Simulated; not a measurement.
# ZrSiH3 (quartet): one geometry, many settings

Aim: run ZrSiH3 (quartet) at one geometry under a spread of methods and options, and see what each costs and gives.

Computed with an electronic-structure code, Gaussian basis. Level: the settings change from run to run.

27 further runs of the same task are left out: 9 that didn't finish, 18 set aside as unsound or not needed. Runs told in other sessions of the task aren't counted.

## Step 1: What is computed

The geometry is a PBE0/def2-TZVP stationary point (not a proven minimum) of the parent state, kept for this charge and spin. No spin-orbit coupling is included. Elements past krypton take def2 core potentials.

5 atoms, charge 0, spin multiplicity 4.

Atoms are counted from 1 here; the program's logs count them from 0.

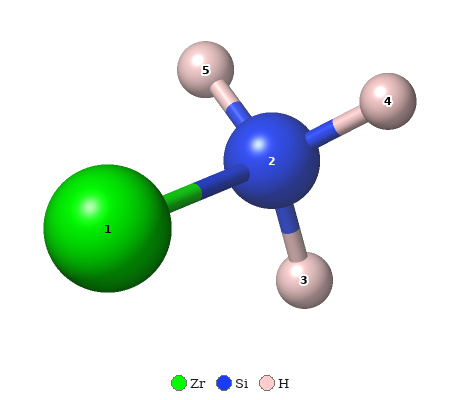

The geometry (zirconium green, silicon blue, hydrogen pink); atoms are numbered from 1 in the order of the file.

## Step 2: CCSD on UHF/def2-SVP

in.yaml

```yaml
crystal:
  periodic: [false, false, false]
  atoms:
    - {symbol: Zr, position_ang: [0.000000, 0.000275, 0.719937]}
    - {symbol: Si, position_ang: [0.000000, 0.000386, -2.065923]}
    - {symbol: H, position_ang: [0.000029, -1.430191, -2.491203]}
    - {symbol: H, position_ang: [1.227362, 0.697273, -2.550771]}
    - {symbol: H, position_ang: [-1.227389, 0.697224, -2.550771]}
basis:
  gaussian: {orbitals: def2-SVP}
magnetization: {spin_polarized: true, initial_magnetization: 3}
correlation: {method: ccsd, electrons: outside_noble_gas}
scf: {lower_state_search: off}
```

Command:

```sh
$ dft run in.yaml --threads 1 --pin off --events-out ev --progress --plain --max-ram 2393MiB
```

Output:

```text
Functional definition: HF
  name "HF"
  cite "Fock, Z. Phys. 61, 126 (1930) doi:10.1007/BF01340294"
  parent pbe
  exchange = exact_x
  correlation = 0
these checks for a lower state are left out or cut short: stability, starts, cluster_reference, orbital_swaps, neighbouring_geometries, increment
653 factors; integrals over basis functions are off by at most 9.5e-4 eV
mean field evaluation 1: about -9166.6485 eV, gradient 1.4e1 eV
mean field evaluation 2: about -9166.6518 eV, gradient 1.4e1 eV
mean field evaluation 4: about -9169.7823 eV, gradient 2.9e0 eV
mean field evaluation 8: about -9170.3464 eV, gradient 7.3e-1 eV
mean field evaluation 16: about -9170.6953 eV, gradient 1.5e-2 eV
mean field -9170.69535249 eV, -337.0168380834 hartree, gradient 2.9e-6 eV, S^2 3.762062; 0 other end points of the search recorded, 0 dependent functions left out
9 core orbitals not correlated: weight in the atoms' cores, before any rotation towards them, 0.999 or more for the frozen orbitals, at most 0.000 for the correlated occupied ones
reference -9170.69535249 eV, -337.0168380834 hartree; 7, 4 occupied and 48, 51 virtual orbitals, 653 factors
second order -3.80514399 eV of doubles, -0.00000000 eV of singles
cycle   1  -4.45816665 eV  change   -6.5e-1 eV  update   7.2e-2
cycle   2  -4.71334918 eV  change   -2.6e-1 eV  update   3.2e-2
cycle   3  -4.74027877 eV  change   -2.7e-2 eV  update   1.7e-2
cycle   4  -4.74193486 eV  change   -1.7e-3 eV  update   1.1e-2
cycle   5  -4.74455460 eV  change   -2.6e-3 eV  update   5.8e-3
cycle   6  -4.74648806 eV  change   -1.9e-3 eV  update   3.0e-3
cycle   7  -4.74735790 eV  change   -8.7e-4 eV  update   1.7e-3
cycle   8  -4.74788675 eV  change   -5.3e-4 eV  update   1.1e-3
cycle   9  -4.74774128 eV  change    1.5e-4 eV  update   7.7e-4
cycle  10  -4.74777361 eV  change   -3.2e-5 eV  update   6.4e-4
cycle  11  -4.74802640 eV  change   -2.5e-4 eV  update   5.5e-4
cycle  12  -4.74819929 eV  change   -1.7e-4 eV  update   4.0e-4
cycle  13  -4.74824247 eV  change   -4.3e-5 eV  update   2.7e-4
cycle  14  -4.74811207 eV  change    1.3e-4 eV  update   1.6e-4
cycle  15  -4.74811161 eV  change    4.6e-7 eV  update   9.9e-5
cycle  16  -4.74814660 eV  change   -3.5e-5 eV  update   7.4e-5
cycle  17  -4.74816347 eV  change   -1.7e-5 eV  update   5.7e-5
cycle  18  -4.74815151 eV  change    1.2e-5 eV  update   4.4e-5
cycle  19  -4.74813558 eV  change    1.6e-5 eV  update   2.9e-5
cycle  20  -4.74813727 eV  change   -1.7e-6 eV  update   1.6e-5
cycle  21  -4.74814376 eV  change   -6.5e-6 eV  update   9.1e-6
Total energy: -9175.44349624 eV, -337.1913291480 hartree
Checks for a lower state left out: stability, starts, cluster_reference, orbital_swaps, neighbouring_geometries, increment
```

Wall time 1.9 s (1 thread of Arm Neoverse V2, shared host).

From the report: ⟨S²⟩ of the determinant 3.762 (pure quartet: 3.75); correlation -4.7481 eV; T1 0.030; largest double amplitude 0.03.

## Step 3: CCSD(T) on UHF/def2-SVP

Edit in.yaml of step 2 so:

```diff
@@ -11,3 +11,4 @@
 magnetization: {spin_polarized: true, initial_magnetization: 3}
-correlation: {method: ccsd, electrons: outside_noble_gas}
+correlation: {method: ccsd_t, electrons: outside_noble_gas}
+accuracy: high
 scf: {lower_state_search: off}
```

Same command.

Output:

```text
Functional definition: HF
  name "HF"
  cite "Fock, Z. Phys. 61, 126 (1930) doi:10.1007/BF01340294"
  parent pbe
  exchange = exact_x
  correlation = 0
these checks for a lower state are left out or cut short: stability, starts, cluster_reference, orbital_swaps, neighbouring_geometries, increment
1347 factors; integrals over basis functions are off by at most 3.9e-9 eV
mean field evaluation 1: about -9166.6371 eV, gradient 1.4e1 eV
mean field evaluation 2: about -9166.7479 eV, gradient 1.4e1 eV
mean field evaluation 4: about -9169.7904 eV, gradient 2.9e0 eV
mean field evaluation 8: about -9170.3253 eV, gradient 7.3e-1 eV
mean field evaluation 16: about -9170.6954 eV, gradient 1.3e-2 eV
mean field -9170.69537975 eV, -337.0168390852 hartree, gradient 5.2e-8 eV, S^2 3.762062; 0 other end points of the search recorded, 0 dependent functions left out
9 core orbitals not correlated: weight in the atoms' cores, before any rotation towards them, 0.999 or more for the frozen orbitals, at most 0.000 for the correlated occupied ones
reference -9170.69537975 eV, -337.0168390852 hartree; 7, 4 occupied and 48, 51 virtual orbitals, 1347 factors
second order -3.80515663 eV of doubles, -0.00000000 eV of singles
cycle   1  -4.45815206 eV  change   -6.5e-1 eV  update   7.2e-2
cycle   2  -4.71333378 eV  change   -2.6e-1 eV  update   3.2e-2
cycle   3  -4.74026386 eV  change   -2.7e-2 eV  update   1.7e-2
cycle   4  -4.74192039 eV  change   -1.7e-3 eV  update   1.1e-2
cycle   5  -4.74454011 eV  change   -2.6e-3 eV  update   5.8e-3
cycle   6  -4.74647373 eV  change   -1.9e-3 eV  update   3.0e-3
cycle   7  -4.74734321 eV  change   -8.7e-4 eV  update   1.7e-3
cycle   8  -4.74787215 eV  change   -5.3e-4 eV  update   1.1e-3
cycle   9  -4.74772668 eV  change    1.5e-4 eV  update   7.7e-4
cycle  10  -4.74775912 eV  change   -3.2e-5 eV  update   6.4e-4
cycle  11  -4.74801165 eV  change   -2.5e-4 eV  update   5.5e-4
cycle  12  -4.74818467 eV  change   -1.7e-4 eV  update   4.0e-4
cycle  13  -4.74822788 eV  change   -4.3e-5 eV  update   2.7e-4
cycle  14  -4.74809767 eV  change    1.3e-4 eV  update   1.6e-4
cycle  15  -4.74809703 eV  change    6.4e-7 eV  update   9.9e-5
cycle  16  -4.74813213 eV  change   -3.5e-5 eV  update   7.4e-5
cycle  17  -4.74814875 eV  change   -1.7e-5 eV  update   5.7e-5
cycle  18  -4.74813689 eV  change    1.2e-5 eV  update   4.4e-5
cycle  19  -4.74812097 eV  change    1.6e-5 eV  update   2.9e-5
cycle  20  -4.74812262 eV  change   -1.7e-6 eV  update   1.6e-5
cycle  21  -4.74812919 eV  change   -6.6e-6 eV  update   9.1e-6
cycle  22  -4.74813150 eV  change   -2.3e-6 eV  update   6.0e-6
cycle  23  -4.74813094 eV  change    5.6e-7 eV  update   4.5e-6
cycle  24  -4.74812962 eV  change    1.3e-6 eV  update   3.7e-6
cycle  25  -4.74812933 eV  change    2.9e-7 eV  update   3.2e-6
cycle  26  -4.74812930 eV  change    2.9e-8 eV  update   2.8e-6
cycle  27  -4.74812885 eV  change    4.5e-7 eV  update   2.3e-6
cycle  28  -4.74812814 eV  change    7.1e-7 eV  update   1.7e-6
cycle  29  -4.74812791 eV  change    2.3e-7 eV  update   1.2e-6
cycle  30  -4.74812799 eV  change   -8.2e-8 eV  update   8.5e-7
cycle  31  -4.74812812 eV  change   -1.3e-7 eV  update   6.5e-7
cycle  32  -4.74812820 eV  change   -7.9e-8 eV  update   5.2e-7
cycle  33  -4.74812820 eV  change  -9.2e-10 eV  update   3.9e-7
cycle  34  -4.74812818 eV  change    2.1e-8 eV  update   2.7e-7
cycle  35  -4.74812817 eV  change    8.8e-9 eV  update   1.8e-7
cycle  36  -4.74812815 eV  change    1.6e-8 eV  update   1.2e-7
cycle  37  -4.74812816 eV  change   -6.1e-9 eV  update   8.0e-8
cycle  38  -4.74812815 eV  change    9.6e-9 eV  update   6.3e-8
cycle  39  -4.74812814 eV  change    4.8e-9 eV  update   5.6e-8
cycle  40  -4.74812814 eV  change    3.5e-9 eV  update   5.2e-8
cycle  41  -4.74812810 eV  change    3.9e-8 eV  update   1.1e-7
cycle  42  -4.74812810 eV  change    4.7e-9 eV  update   7.3e-8
cycle  43  -4.74812809 eV  change    2.5e-9 eV  update   6.1e-8
cycle  44  -4.74812810 eV  change   -3.5e-9 eV  update   5.2e-8
cycle  45  -4.74812810 eV  change   -5.3e-9 eV  update   4.1e-8
cycle  46  -4.74812811 eV  change   -8.3e-9 eV  update   3.1e-8
cycle  47  -4.74812812 eV  change   -8.7e-9 eV  update   2.3e-8
cycle  48  -4.74812812 eV  change   -4.4e-9 eV  update   1.6e-8
cycle  49  -4.74812813 eV  change   -5.0e-9 eV  update   1.1e-8
cycle  50  -4.74812813 eV  change   -1.5e-9 eV  update   7.9e-9
cycle  51  -4.74812813 eV  change  -3.7e-10 eV  update   6.2e-9
cycle  52  -4.74812813 eV  change   7.4e-10 eV  update   4.7e-9
cycle  53  -4.74812813 eV  change    1.0e-9 eV  update   3.7e-9
cycle  54  -4.74812813 eV  change   4.5e-10 eV  update   3.0e-9
cycle  55  -4.74812813 eV  change   2.0e-10 eV  update   2.2e-9
cycle  56  -4.74812813 eV  change   2.4e-10 eV  update   1.6e-9
cycle  57  -4.74812813 eV  change   2.4e-10 eV  update   1.1e-9
perturbative correction -0.13697293 eV, -0.0050336625 hartree
Total energy: -9175.58048081 eV, -337.1963632380 hartree
Checks for a lower state left out: stability, starts, cluster_reference, orbital_swaps, neighbouring_geometries, increment
```

Wall time 7.5 s (1 thread of Arm Neoverse V2, shared host); peak memory 0.32 GiB.

From the report: ⟨S²⟩ of the determinant 3.762 (pure quartet: 3.75); correlation -4.8851 eV; T1 0.030; largest double amplitude 0.03.

## Step 4: CCSD on ROHF/def2-mTZVP

Edit in.yaml of step 3 so:

```diff
@@ -9,6 +9,5 @@
 basis:
-  gaussian: {orbitals: def2-SVP}
-magnetization: {spin_polarized: true, initial_magnetization: 3}
-correlation: {method: ccsd_t, electrons: outside_noble_gas}
-accuracy: high
-scf: {lower_state_search: off}
+  gaussian: {orbitals: def2-mTZVP}
+magnetization: {spin_polarized: false, initial_magnetization: 3}
+correlation: {method: ccsd, electrons: outside_noble_gas}
+output: {forces: true}
```

Same command.

Output:

```text
Functional definition: HF
  name "HF"
  cite "Fock, Z. Phys. 61, 126 (1930) doi:10.1007/BF01340294"
  parent pbe
  exchange = exact_x
  correlation = 0
681 factors; integrals over basis functions are off by at most 7.1e-4 eV
mean field evaluation 1: about -9169.4670 eV, gradient 1.6e1 eV
mean field evaluation 2: about -9169.4758 eV, gradient 1.6e1 eV
mean field evaluation 4: about -9172.6243 eV, gradient 3.4e0 eV
mean field evaluation 8: about -9173.1071 eV, gradient 7.6e-1 eV
mean field evaluation 16: about -9173.3001 eV, gradient 8.8e-3 eV
mean field evaluation 32: about -9173.2793 eV, gradient 3.2e-1 eV
mean field evaluation 64: about -9173.2472 eV, gradient 3.2e-3 eV
mean field evaluation 96: about -9173.2777 eV, gradient 1.4e0 eV
mean field evaluation 128: about -9173.3000 eV, gradient 7.2e-2 eV
mean field evaluation 160: about -9173.2893 eV, gradient 1.7e-1 eV
mean field evaluation 192: about -9173.2805 eV, gradient 3.9e-1 eV
mean field evaluation 224: about -9173.1361 eV, gradient 8.2e-4 eV
mean field evaluation 256: about -9173.1939 eV, gradient 6.7e-1 eV
mean field evaluation 288: about -9172.3952 eV, gradient 1.5e1 eV
mean field evaluation 320: about -9173.1360 eV, gradient 4.2e-2 eV
mean field evaluation 352: about -9173.1947 eV, gradient 5.9e-4 eV
mean field evaluation 384: about -9172.7855 eV, gradient 4.8e-4 eV
mean field evaluation 416: about -9172.7813 eV, gradient 2.5e-3 eV
mean field evaluation 448: about -9172.8310 eV, gradient 5.0e-1 eV
mean field evaluation 480: about -9172.4431 eV, gradient 1.6e0 eV
mean field evaluation 512: about -9171.3546 eV, gradient 3.8e0 eV
mean field evaluation 544: about -9172.3108 eV, gradient 1.5e0 eV
mean field evaluation 576: about -9170.7937 eV, gradient 1.3e-2 eV
mean field evaluation 608: about -9170.4532 eV, gradient 1.3e0 eV
mean field evaluation 640: about -9173.2472 eV, gradient 2.4e-3 eV
mean field evaluation 672: about -9173.1361 eV, gradient 3.0e-2 eV
mean field evaluation 704: about -9172.9673 eV, gradient 2.6e0 eV
mean field evaluation 736: about -9172.7513 eV, gradient 1.5e-1 eV
mean field evaluation 768: about -9171.5077 eV, gradient 5.9e0 eV
mean field evaluation 800: about -9172.2766 eV, gradient 6.9e-1 eV
mean field evaluation 832: about -9171.6518 eV, gradient 9.2e0 eV
mean field evaluation 864: about -9171.5647 eV, gradient 4.6e0 eV
mean field evaluation 896: about -9172.3652 eV, gradient 1.6e0 eV
mean field evaluation 928: about -9170.2449 eV, gradient 1.8e-1 eV
mean field evaluation 960: about -9170.2153 eV, gradient 2.6e-3 eV
mean field evaluation 992: about -9170.2530 eV, gradient 1.6e-1 eV
mean field evaluation 1024: about -9172.2195 eV, gradient 3.5e0 eV
mean field evaluation 1056: about -9173.1895 eV, gradient 3.7e-1 eV
mean field evaluation 1088: about -9173.1361 eV, gradient 1.9e-3 eV
mean field evaluation 1120: about -9172.7857 eV, gradient 7.8e-3 eV
mean field evaluation 1152: about -9172.7814 eV, gradient 6.3e-3 eV
mean field evaluation 1184: about -9171.0648 eV, gradient 8.0e0 eV
mean field evaluation 1216: about -9172.2773 eV, gradient 9.5e-1 eV
mean field evaluation 1248: about -9171.2856 eV, gradient 3.8e0 eV
mean field evaluation 1280: about -9171.3830 eV, gradient 2.0e0 eV
mean field evaluation 1312: about -9172.2784 eV, gradient 7.4e-4 eV
mean field -9173.30011428 eV, -337.1125613135 hartree, gradient 1.3e-6 eV, S^2 3.750000; 36 other end points of the search recorded, 0 dependent functions left out
mean field evaluation 1344: about -9173.3506 eV, gradient 3.9e-3 eV
mean field evaluation 1376: about -9172.5071 eV, gradient 1.8e0 eV
mean field evaluation 1408: about -9173.3334 eV, gradient 2.8e-1 eV
mean field evaluation 1440: about -9173.2448 eV, gradient 6.7e-2 eV
mean field evaluation 1472: about -9171.6366 eV, gradient 2.4e0 eV
mean field evaluation 1504: about -9173.2066 eV, gradient 1.5e0 eV
determinant -9173.30011428 eV, -337.1125613135 hartree, with singles and doubles -9176.94730191 eV, -337.2465929870 hartree
determinant -9173.24722927 eV, -337.1106178252 hartree, with singles and doubles -9176.88271444 eV, -337.2442194412 hartree
determinant -9173.19579427 eV, -337.1087276239 hartree, with singles and doubles -9176.85232442 eV, -337.2431026285 hartree
determinant -9173.19472178 eV, -337.1086882107 hartree, with singles and doubles -9176.85090966 eV, -337.2430506370 hartree
determinant -9173.13612519 eV, -337.1065348257 hartree, with singles and doubles -9176.85012943 eV, -337.2430219642 hartree
determinant -9173.13098455 eV, -337.1063459107 hartree, with singles and doubles -9176.84483884 eV, -337.2428275384 hartree
determinant -9172.78549837 eV, -337.0936495277 hartree, with singles and doubles -9176.54976269 eV, -337.2319836901 hartree
determinant -9172.78132291 eV, -337.0934960823 hartree, with singles and doubles -9176.54670059 eV, -337.2318711600 hartree
determinant -9172.74442747 eV, -337.0921402002 hartree, with singles and doubles -9176.36158350 eV, -337.2250682325 hartree
determinant -9172.74360665 eV, -337.0921100353 hartree, with singles and doubles -9176.36255861 eV, -337.2251040670 hartree
determinant -9172.74245115 eV, -337.0920675716 hartree, with singles and doubles -9176.38550748 eV, -337.2259474223 hartree
determinant -9172.27838383 eV, -337.0750134122 hartree, with singles and doubles -9176.01575291 eV, -337.2123591925 hartree
determinant -9172.27765675 eV, -337.0749866926 hartree, with singles and doubles -9176.01445682 eV, -337.2123115621 hartree
determinant -9171.93381680 eV, -337.0623508072 hartree, with singles and doubles -9175.71181374 eV, -337.2011896339 hartree
determinant -9170.79368819 eV, -337.0204518536 hartree, with singles and doubles -9174.62493231 eV, -337.1612474783 hartree
determinant -9170.52604992 eV, -337.0106163287 hartree, with singles and doubles -9174.70157623 eV, -337.1640640903 hartree
determinant -9170.25160733 eV, -337.0005307496 hartree, with singles and doubles -9174.41934016 eV, -337.1536921062 hartree
determinant -9170.24507884 eV, -337.0002908321 hartree, with singles and doubles -9174.41178812 eV, -337.1534145737 hartree
determinant -9170.21530957 eV, -336.9991968314 hartree, with singles and doubles -9174.42171913 eV, -337.1537795317 hartree
determinant -9170.20363094 eV, -336.9987676499 hartree, with singles and doubles -9174.40688226 eV, -337.1532342867 hartree
determinant -9173.30011428 eV, -337.1125613135 hartree, with singles and doubles -9176.96575862 eV, -337.2472712584 hartree
determinant -9173.24722927 eV, -337.1106178252 hartree, with singles and doubles -9176.90175961 eV, -337.2449193382 hartree
determinant -9173.19579427 eV, -337.1087276239 hartree, with singles and doubles -9176.91508830 eV, -337.2454091584 hartree
determinant -9173.19472178 eV, -337.1086882107 hartree, with singles and doubles -9176.88854034 eV, -337.2444335391 hartree
determinant -9173.13612519 eV, -337.1065348257 hartree, with singles and doubles -9176.88900030 eV, -337.2444504423 hartree
determinant -9173.13098455 eV, -337.1063459107 hartree, with singles and doubles -9176.92741009 eV, -337.2458619760 hartree
determinant -9172.78549837 eV, -337.0936495277 hartree, with singles and doubles -9176.63777496 eV, -337.2352180812 hartree
determinant -9172.78132291 eV, -337.0934960823 hartree, with singles and doubles -9176.63529928 eV, -337.2351271017 hartree
9 core orbitals not correlated: weight in the atoms' cores, before any rotation towards them, 0.999 or more for the frozen orbitals, at most 0.000 for the correlated occupied ones
reference -9173.30011428 eV, -337.1125613135 hartree; 7, 4 occupied and 48, 51 virtual orbitals, 681 factors
second order -2.83403050 eV of doubles, -0.00595643 eV of singles
cycle   1  -3.66564331 eV  change    1.0e-6 eV  update   8.8e-6
cycle   2  -3.66564149 eV  change    1.8e-6 eV  update   8.5e-6
cycle   3  -3.66563950 eV  change    2.0e-6 eV  update   7.8e-6
cycle   4  -3.66563833 eV  change    1.2e-6 eV  update   7.0e-6
cycle   5  -3.66563484 eV  change    3.5e-6 eV  update   5.6e-6
cycle   6  -3.66563016 eV  change    4.7e-6 eV  update   4.0e-6
cycle   7  -3.66562963 eV  change    5.3e-7 eV  update   2.1e-6
cycle   8  -3.66562952 eV  change    1.1e-7 eV  update   1.3e-6
cycle   9  -3.66562933 eV  change    1.9e-7 eV  update   7.9e-7
cycle  10  -3.66562913 eV  change    2.0e-7 eV  update   5.5e-7
cycle  11  -3.66562881 eV  change    3.2e-7 eV  update   4.5e-7
cycle  12  -3.66562877 eV  change    3.6e-8 eV  update   3.4e-7
cycle  13  -3.66562872 eV  change    5.0e-8 eV  update   2.4e-7
cycle  14  -3.66562869 eV  change    3.4e-8 eV  update   1.8e-7
cycle  15  -3.66562874 eV  change   -5.0e-8 eV  update   1.4e-7
cycle  16  -3.66562876 eV  change   -1.7e-8 eV  update   9.9e-8
cycle  17  -3.66562881 eV  change   -5.2e-8 eV  update   6.7e-8
cycle  18  -3.66562883 eV  change   -2.3e-8 eV  update   5.2e-8
cycle  19  -3.66562884 eV  change   -4.6e-9 eV  update   4.6e-8
cycle  20  -3.66562885 eV  change   -1.0e-8 eV  update   4.2e-8
cycle   1  -3.66562878 eV  update   9.9e-8
cycle   2  -3.66562877 eV  change    1.0e-8 eV  update   6.5e-8
cycle   3  -3.66562877 eV  change   8.0e-10 eV  update   5.7e-8
cycle   4  -3.66562876 eV  change    4.0e-9 eV  update   5.2e-8
cycle   5  -3.66562875 eV  change    1.3e-8 eV  update   4.7e-8
cycle   6  -3.66562874 eV  change    1.4e-8 eV  update   4.0e-8
cycle   7  -3.66562873 eV  change    1.0e-8 eV  update   3.2e-8
cycle   8  -3.66562872 eV  change    1.1e-8 eV  update   2.6e-8
cycle   9  -3.66562870 eV  change    1.2e-8 eV  update   2.0e-8
cycle  10  -3.66562870 eV  change    6.3e-9 eV  update   1.6e-8
cycle  11  -3.66562870 eV  change    1.4e-9 eV  update   1.3e-8
the calculation of the forces begins
Total energy: -9176.96574297 eV, -337.2472706835 hartree
Atom 0 at     0.000000     0.000275     0.719937 Å, force    -0.000000     0.011525     0.150148 eV/Å
Atom 1 at     0.000000     0.000386    -2.065923 Å, force    -0.000001     0.036387     0.992252 eV/Å
Atom 2 at     0.000029    -1.430191    -2.491203 Å, force     0.000001    -0.028131    -0.399434 eV/Å
Atom 3 at     1.227362     0.697273    -2.550771 Å, force     0.008604    -0.009890    -0.371483 eV/Å
Atom 4 at    -1.227389     0.697224    -2.550771 Å, force    -0.008604    -0.009890    -0.371483 eV/Å
Dipole moment:    -0.000000     0.001517     0.734222 e Å
```

It took 1.9 min on 1 thread of Arm Neoverse V2, shared host; peak memory 0.3 GiB.

From the report: correlation -3.6656 eV; T1 0.031; largest double amplitude 0.07.

(Continued in part 2 of 2.)
